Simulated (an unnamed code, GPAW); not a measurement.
## NaHgF3 (model structure): convergence and level of theory in optics

Settings are changed, step by step, from a base run on NaHgF3 (model structure). The structure is a model built here, which may or may not match a known phase. It was built so: All Cd replaced by Hg and K replaced by Na in the Pm-3m structure of KCdF3. The cell is first relaxed with the unnamed code.

Program: GPAW 26.7.0. Level of theory: DFT, PBE, plane-wave PAW (GPAW data sets), scalar-relativistic, RPA, optical limit. Results are calculated unless marked as measured.

### 1. The starting structure

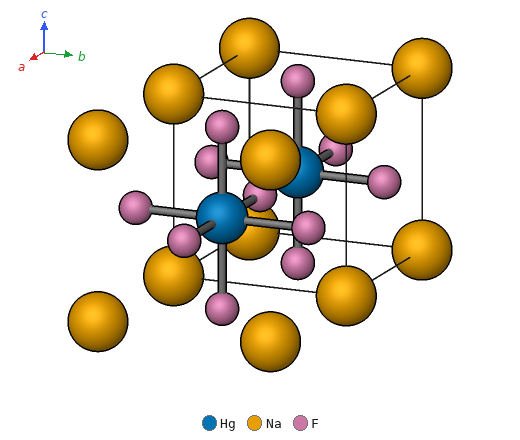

Start, viewed slightly off an axis; mercury blue, sodium orange, fluorine pink. 2×1×1 cells are drawn. Some periodic images of atoms are drawn too.

### 2. Relaxation

The structure was built or cut out here, so it is relaxed before any spectrum is computed.

This step: DFT, PBE, plane-wave PAW, default files, scalar-relativistic, relaxation (unnamed code).

Contents of input.yaml:

```yaml
crystal:
  lattice:
    - [4.00901928, 0.0, 0.0]
    - [0.0, 4.00901928, 0.0]
    - [0.0, 0.0, 4.00901928]
  atoms:
    - { symbol: Hg, position: [0.5, 0.5, 0.5] }
    - { symbol: Na, position: [0.0, 0.0, 0.0] }
    - { symbol: F, position: [0.5, 0.5, 0.0] }
    - { symbol: F, position: [0.5, 0.0, 0.5] }
    - { symbol: F, position: [0.0, 0.5, 0.5] }
kpoints:
  mp_grid: { grid: [6, 6, 6] }
scf:
  occupations: { method: fermi_dirac, width: 0.05 }
hamiltonian:
  xc: pbe
output:
  forces: true
  stress: true
relax:
  f_tol: 0.02
  max_steps: 50
  cell: {}
```

Started as:

```console
$ dft run input.yaml --threads 1 --pin off --max-ram 4096MiB --backend cpu --events-out ev --progress --plain --runs-dir out
```

Numbers of over 12 decimals in the logs are rounded to 6 here.

Output:

```text
Engine: dft, aarch64-unknown-linux-gnu
Pseudopotentials: kind: paw
Pseudopotential: Hg, paw, valence charge 20, recommended cutoff 420 eV (normal), Hg.paw
Pseudopotential: Na, paw, valence charge 9, recommended cutoff 420 eV (normal), Na.paw
Pseudopotential: F, paw, valence charge 7, recommended cutoff 420 eV (normal), F.paw
Functional definition: PBE
  parameter kappa = 0.804
[...]
F+E_penalty+E_count = -17725.36028069 eV   max|allowed force component| = 2.110e-29 eV/Å   (the final SCF, on the basis selected at the relaxed cell)
  cell:  # Å, volume = 94.8557 Å³
    - [4.560591, 0, 0]
    - [0, 4.560591, 0]
    - [0, 0, 4.560591]
  atoms:
    - { symbol: Hg, position: [0.5, 0.5, 0.5] }
    - { symbol: Na, position: [0, 0, 0] }
    - { symbol: F, position: [0.5, 0.5, 0] }
    - { symbol: F, position: [0.5, 0, 0.5] }
    - { symbol: F, position: [0, 0.5, 0.5] }
[key lines of the parts left out:]
SCF converged after 7 iterations
Free energy (F): -17725.360281 eV
Fermi energy:    3.443167 eV
P = ⅓ Tr σ = 0.0146 GPa (0.146 kbar)
```

Elapsed: 32 s, on 1 thread of Arm Neoverse V1, shared host; peak memory 0.36 GiB.

Relaxation path:

```tsv
step	energy less that of the first step (eV)	largest force component (eV/Å)	pressure (GPa)	volume (Å³)
1	0.0000	0.0000	50.41	64.43
2	-2.0843	0.0000	20.83	74.32
3	-2.7267	0.0000	4.04	83.30
4	-2.7539	0.0000	0.29	85.79
5	-2.7536	0.0000	0.00	85.99
6*	-3.1488	0.0000	6.40	85.99
7	-3.2576	0.0000	2.62	90.50
8	-3.2713	0.0000	0.36	93.93
9	-3.2686	0.0000	0.03	94.49
10*	-3.3098	0.0000	0.22	94.49
11	-3.3091	0.0000	0.01	94.86
12*	-3.3100	0.0000	0.01	94.86
```

Relaxation steps marked * repeat the geometry before them on a plane-wave basis chosen anew for their cell, so energy and pressure can jump there.

Forces are held to the 48 operations that the run works with; a distortion that breaks them can't arise in this run.

```tsv
cell as run	before	after	change
a (Å)	4.009	4.561	+13.8 %
b (Å)	4.009	4.561	+13.8 %
c (Å)	4.009	4.561	+13.8 %
volume (Å³/atom)	12.89	18.97	+47.2 %
```

Final coordinates:

```
Hg Na F
1.0
     4.56059    0.00000    0.00000
     0.00000    4.56059    0.00000
     0.00000    0.00000    4.56059
Hg Na F
1 1 3
Direct
  0.50000 0.50000 0.50000
  0.00000 0.00000 0.00000
  0.50000 0.50000 0.00000
  0.50000 0.00000 0.50000
  0.00000 0.50000 0.50000
```

The relaxation ends with a pressure of 0.01 GPa.

### 3. Ground state

First the ground state: is it a metal or has it a gap?

This step: DFT, PBE, plane-wave PAW (GPAW data sets), scalar-relativistic, ground state (GPAW 26.7.0).

Contents of gs.py:

```python
from ase import Atoms
from ase.dft.bandgap import bandgap
from gpaw import GPAW, PW, FermiDirac

atoms = Atoms(['Hg', 'Na', 'F', 'F', 'F'],
              cell=[[4.560591274000, 0.000000000000, 0.000000000000],
                    [0.000000000000, 4.560591274000, 0.000000000000],
                    [0.000000000000, 0.000000000000, 4.560591274000]],
              scaled_positions=[[0.500000000000, 0.500000000000, 0.500000000000],
                                [1.000000000000, 0.000000000000, 0.000000000000],
                                [0.500000000000, 0.500000000000, 0.000000000000],
                                [0.500000000000, 1.000000000000, 0.500000000000],
                                [0.000000000000, 0.500000000000, 0.500000000000]],
              pbc=[True, True, True])
atoms.calc = GPAW(mode=PW(500), xc='PBE', kpts={'size': (5, 5, 5), 'gamma': True},
                  occupations=FermiDirac(0.05), maxiter=150, txt='gs.txt')
print('energy (eV)', atoms.get_potential_energy())
print('Fermi level (eV)', atoms.calc.get_fermi_level())
print('valence electrons', atoms.calc.get_number_of_electrons())
print('gap (eV)', bandgap(atoms.calc, output=None)[0])
print('direct gap (eV)', bandgap(atoms.calc, direct=True, output=None)[0])
atoms.calc.write('gs.gpw')
```

Started as:

```console
$ OMP_NUM_THREADS=1 python gs.py
```

Output:

```text
__  _  _
 | _ |_)|_||  |
 |__||  | ||/\| - 26.7.0

Versions:
  Python: 3.12.14
  ASE:    3.29.0
  Numpy:  2.5.5
  Scipy:  1.18.1
  Libxc:  7.0.0

Input parameters:
  mode=PW(ecut=500.0),
  kpts=MonkhorstPack(size=(5, 5, 5), gamma=True),
  maxiter=150,
  occupations=Occupations(name='fermi-dirac', width=0.05, fixmagmom=False),
  xc=XC(name='PBE')

Diagonalizing LCAO Hamiltonian
Converting LCAO to pw mode
[...]
|         29 |        14.812 |     0.000 |
|         30 |        14.812 |     0.000 |

Gap: 0.779 eV
Transition (v -> c):
  (s=0, k=7, n=22, [0.40, 0.40, 0.00]) -> (s=0, k=0, n=23, [0.00, 0.00, 0.00])
Direct/indirect transitions are different
Direct gap: 2.952 eV
Transition at: (s=0, k=0, n=22, [0.00, 0.00, 0.00])

--- standard output ---
energy (eV) -16.106812
Fermi level (eV) 0.434940
valence electrons 46.0
gap (eV) 0.779015
direct gap (eV) 2.952155
[key lines of the parts left out:]
Converged in 9 steps
Free energy:     -16.106833
dipole moment: (-17.905638, -17.905638, -17.905638)  # |e|*Ang
```

This step gave:

* energy: -16.11 eV
* Fermi energy: 0.4349 eV
* gap on the k-mesh: 0.7790 eV
* direct gap on the mesh: 2.952 eV
* electrons: 46

There is a gap, 0.78 eV on this mesh (points off the mesh can give less), so no carriers' term is needed.

### 4. Bands for the response

The response needs many more empty bands than the density does.

This step: DFT, PBE, plane-wave PAW (GPAW data sets), scalar-relativistic, bands at fixed density (GPAW 26.7.0).

Contents of nscf.py:

```python
from ase.dft.bandgap import bandgap
from gpaw import GPAW, FermiDirac

calc = GPAW('gs.gpw').fixed_density(kpts={'size': (7, 7, 7), 'gamma': True}, nbands=61, convergence={'bands': 55},
                                    occupations=FermiDirac(0.001), txt='nscf.txt')
print('gap (eV)', bandgap(calc, output=None)[0])
print('direct gap (eV)', bandgap(calc, direct=True, output=None)[0])
print('top band over the Fermi level (eV)', min(calc.get_eigenvalues(kpt=k)[54] for k in range(len(calc.get_ibz_k_points()))) - calc.get_fermi_level())
calc.write('full.gpw', mode='all')
```

Started as:

```console
$ OMP_NUM_THREADS=1 python nscf.py
```

Output:

```text
Diagonalizing LCAO Hamiltonian
Converting LCAO to pw mode
convergence criteria:
- Maximum integral of absolute [eigenst]ate change: 4e-08 eV^2 / valence electron
maximum number of iterations: 150

SCF iterations
|iter     |      energy | eigst |  dens |
|iter:   1||             | +3.19 |       |
|iter:   2||             | +1.90 |       |
|iter:   3||             | +0.77 |       |
[...]
|iter:  14||             | -7.03 |       |
|iter:  15||             | -7.27 |       |
|iter:  16||             | -7.56c|       |
SCF steps: 16
  __  _  _
 | _ |_)|_||  |
 |__||  | ||/\| - 26.7.0

Versions:
  Python: 3.12.14
  ASE:    3.29.0
  Numpy:  2.5.5
  Scipy:  1.18.1
  Libxc:  7.0.0

Input parameters:
  mode=PW(ecut=500.0),
  convergence={'bands': 55},
  gpts=array([24, 24, 24]),
  kpts=MonkhorstPack(size=(7, 7, 7), gamma=True),
  maxiter=150,
  nbands=61,
  occupations=Occupations(name='fermi-dirac', width=0.001, fixmagmom=False),
  parallel={},
  xc=XC(name='PBE')

--- standard output ---
gap (eV) 0.660808
direct gap (eV) 2.952155
top band over the Fermi level (eV) 25.782581
```

Read-outs, printed or worked out from the files:

| Property | Result |
| --- | --- |
| gap on the k-mesh | 0.6608 eV |

### 5. Dielectric function, RPA

Transitions between filled and empty bands, summed over the zone, give the optical response, so mesh, band count and broadening shape it.

The induced potential is part of this response.

This step: DFT, PBE, plane-wave PAW (GPAW data sets), scalar-relativistic, RPA, optical limit (GPAW 26.7.0).

Contents of df.py:

```python
from gpaw.response.df import DielectricFunction

df = DielectricFunction('full.gpw', frequencies={'type': 'nonlinear', 'domega0': 0.03, 'omega2': 8},
                        ecut=60,
                        eta=0.1,
                        nbands=55,
                        txt='df.txt')
for direction in ['x']:
    df.get_dielectric_function(xc='RPA', direction=direction, filename=f'df_{direction}.csv')
```

Started as:

```console
$ OMP_NUM_THREADS=1 python df.py
```

Output:

```text
Using integrator: PointIntegrator
NonLinearFrequencyDescriptor(from 0.000 to 91.912 eV, 533 points)
Nonperiodic BCs:  [False False False]
Using integrator: PointIntegrator
NonLinearFrequencyDescriptor(from 0.000 to 91.912 eV, 533 points)
Nonperiodic BCs:  [False False False]

Calculating chi0 body with:
    Ground state adapter containing:
    Number of spins: 1
    Number of kpoints: 343
    Number of irreducible kpoints: 20
    Number of completely occupied states: 23
    Number of partially occupied states: 23

    Linear response parametrization:
    q_c: [0.0, 0.0, 0.0]
[...]
Calculating chi0 optical extensions with:
    Ground state adapter containing:
    Number of spins: 1
    Number of kpoints: 343
    Number of irreducible kpoints: 20
    Number of completely occupied states: 23
    Number of partially occupied states: 23

    Linear response parametrization:
    Number of frequency points: 533
    Planewave cutoff: 60.0
    Number of bands: 55
    Number of planewaves: 93
    Broadening (eta): 0.1
Integrating chi0 head and wings.

Symmetries of q_c:
    Direct symmetries (Uq -> q): 48
    Indirect symmetries (TUq -> q): 0
In total 48 allowed symmetries.

20 groups of equivalent kpoints. 94.169096% reduction.

Integral kind: spectral function wings
```

This step gave:

* electronic dielectric constant ε∞, mean over x, y and z (by symmetry where fewer were run): 2.605
* main peak of Im epsilon, first axis: 3.842 eV

The Im ε, E ∥ x has structure finer than the step of the table below, so its rows give means over 1 eV, whole bins alone (the curve runs from 0 to 21.9 eV). Peaks (eV: height): 3.3: 1.89, 3.8: 3.67, 4.4: 3.50, 5.7: 1.78, 8.3: 1.17, 12.2: 1.30.

Values under the direct gap are tails of Lorentzian lines. The Im ε, E ∥ x by photon energy; means over each step:

```tsv
photon energy (eV)	Im ε, E ∥ x
1	0.0135
2	0.0455
3	0.669
4	2.67
5	1.60
6	0.933
7	0.767
8	0.962
9	0.783
10	0.990
11	0.871
12	1.02
13	0.985
14	0.908
15	0.540
16	0.642
17	0.609
18	0.481
19	0.492
20	0.537
21	0.477
```

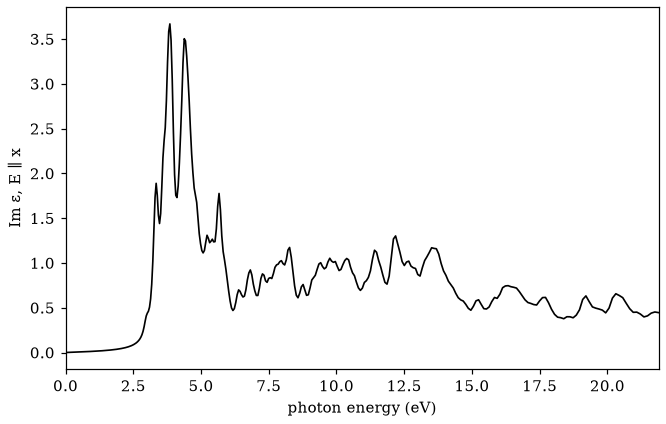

Im ε, E ∥ x, plotted against photon energy.

### 6. ALDA kernel

The adiabatic LDA kernel adds short-range exchange and correlation to the response; in crystals it binds no excitons.

This step: DFT, PBE, plane-wave PAW (GPAW data sets), scalar-relativistic, linear-response TDDFT with the ALDA kernel, optical limit (GPAW 26.7.0).

df.py, as its differences from that of step 5:

```diff
@@ -8,2 +8,2 @@
 for direction in ['x']:
-    df.get_dielectric_function(xc='RPA', direction=direction, filename=f'df_{direction}.csv')
+    df.get_dielectric_function(xc='ALDA', direction=direction, filename=f'df_{direction}.csv')
```

Started as:

```console
$ OMP_NUM_THREADS=1 python df.py
```

Output:

```text
Using integrator: PointIntegrator
NonLinearFrequencyDescriptor(from 0.000 to 91.912 eV, 533 points)
Nonperiodic BCs:  [False False False]
Using integrator: PointIntegrator
NonLinearFrequencyDescriptor(from 0.000 to 91.912 eV, 533 points)
Nonperiodic BCs:  [False False False]

Calculating chi0 body with:
    Ground state adapter containing:
    Number of spins: 1
    Number of kpoints: 343
    Number of irreducible kpoints: 20
    Number of completely occupied states: 23
    Number of partially occupied states: 23

    Linear response parametrization:
    q_c: [0.0, 0.0, 0.0]
[...]
Calculating chi0 optical extensions with:
    Ground state adapter containing:
    Number of spins: 1
    Number of kpoints: 343
    Number of irreducible kpoints: 20
    Number of completely occupied states: 23
    Number of partially occupied states: 23

    Linear response parametrization:
    Number of frequency points: 533
    Planewave cutoff: 60.0
    Number of bands: 55
    Number of planewaves: 93
    Broadening (eta): 0.1
Integrating chi0 head and wings.

Symmetries of q_c:
    Direct symmetries (Uq -> q): 48
    Indirect symmetries (TUq -> q): 0
In total 48 allowed symmetries.

20 groups of equivalent kpoints. 94.169096% reduction.

Integral kind: spectral function wings
```

Read-outs, printed or worked out from the files:

| Item | Value |
| --- | --- |
| electronic dielectric constant ε∞, mean over x, y and z (by symmetry where fewer were run) | 2.652 |
| main peak of Im epsilon, first axis | 3.837 eV |

The Im ε has structure finer than the step of the table below, so its rows give means over 2 eV, whole bins alone (the curve runs from 0 to 21.9 eV). Peaks (eV: height): base run 3.3: 1.89, 3.8: 3.67, 4.4: 3.50, 5.7: 1.78, 8.3: 1.17, 12.2: 1.30; ALDA kernel 3.3: 2.03, 3.8: 3.74, 4.4: 3.58, 5.7: 1.78, 8.2: 1.21, 12.2: 1.38.

The runs together. Im ε against photon energy; means over each step:

```tsv
photon energy (eV)	base run	ALDA kernel
2	0.0757	0.0803
4	2.12	2.18
6	0.962	0.965
8	0.843	0.877
10	0.917	0.964
12	0.987	1.04
14	0.840	0.881
16	0.623	0.672
18	0.482	0.497
20	0.542	0.556
```

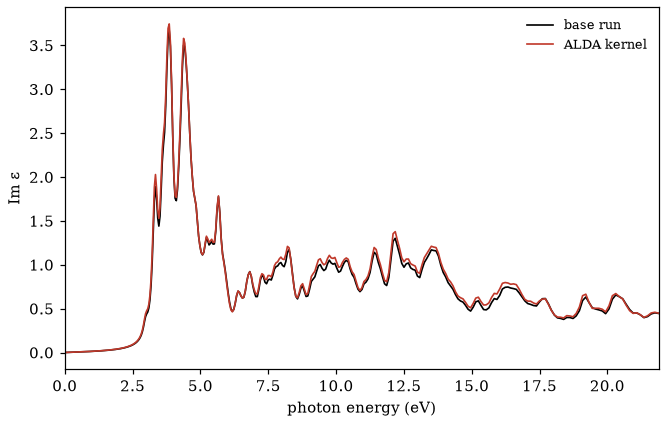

Im ε, plotted against photon energy.

ε∞ goes from 2.60 to 2.65 and the main peak stays at 3.84 eV.

### 7. Results

| Quantity | Value |
| --- | --- |
| electronic dielectric constant ε∞, mean over x, y and z (by symmetry where fewer were run) (RPA) | 2.60 |
| main peak of Im epsilon, first axis | 3.84 eV |

What this shows: ε∞ moves in “ALDA kernel” (+2 %). On the mesh the gap is 0.66 eV and the least direct gap 2.95 eV, so on this mesh the band edges lie at different points. In the base spectrum excitons and phonon-assisted transitions are missing; PBE gaps are as a rule too small, which pulls the onset down and ε∞ up, while the missing spin-orbit coupling works the other way with such heavy atoms. Spin-orbit coupling is left out although heavy atoms are present. The sum runs over mesh points, so small or evenly spaced maxima can still be ripples of the mesh. The cell grew by 47 % in the relaxation, which can come from the guessed start or, where layers or molecules are weakly bound, from the missing dispersion term; a larger cell lowers ε. In this version of GPAW the matrix elements of the optical limit are incomplete, which can lower ε − 1 by up to a tenth where first-row anions or d states rule, and shift it by more in d metals.

[Machine, clock and banner lines and Python warnings are left out of the logs.]

[Logs are printed without paths, hosts, clocks, repeated set-up lines and the standing remarks that a program may print on its own settings, such as how far it seeks lower states.]

[Hosts, paths, dates, database ids (printed as entryN), source tags and the programs' standing remarks are cut or masked in the printed files.]
